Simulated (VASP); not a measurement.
# Which axis? Three views of ZnO

Zincite (ZnO), hexagonal, space group P6₃mc (No. 186), with a = 3.287 Å and c = 5.307 Å. Cell and atoms were relaxed with PBE in VASP.

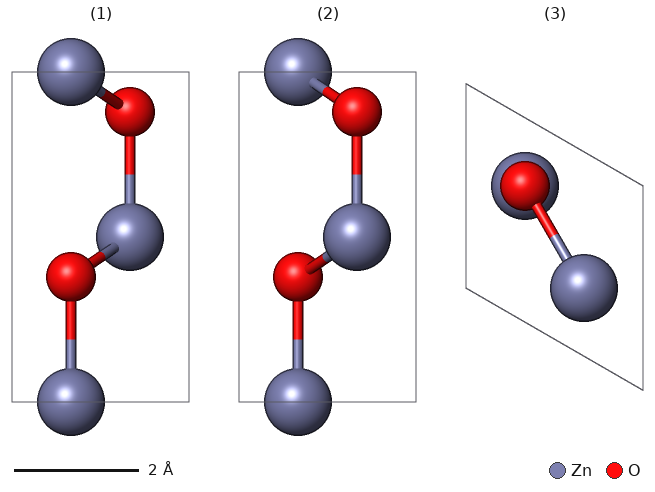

## Questions

1. Which panel looks down c?

## Answers

1. Panel (3). Down c the outline of a hexagonal cell is a rhombus with angles of 60° and 120°, 3.29 Å on a side. The other two show rectangles of 2.85 by 5.31 Å, since a and b make an angle of 120° and so one of them is seen foreshortened.

Atoms that lie behind one another merge in such a view: the 5 balls drawn show at 5 places down a, 5 places down b and 2 places down c.

Run time: 13 s on 8 MPI ranks of Intel Xeon 6975P-C (Granite Rapids), shared host (VASP, cell relaxation, PBE, ZnO, 4 atoms, k-mesh 9×9×4, cutoff 520 eV).
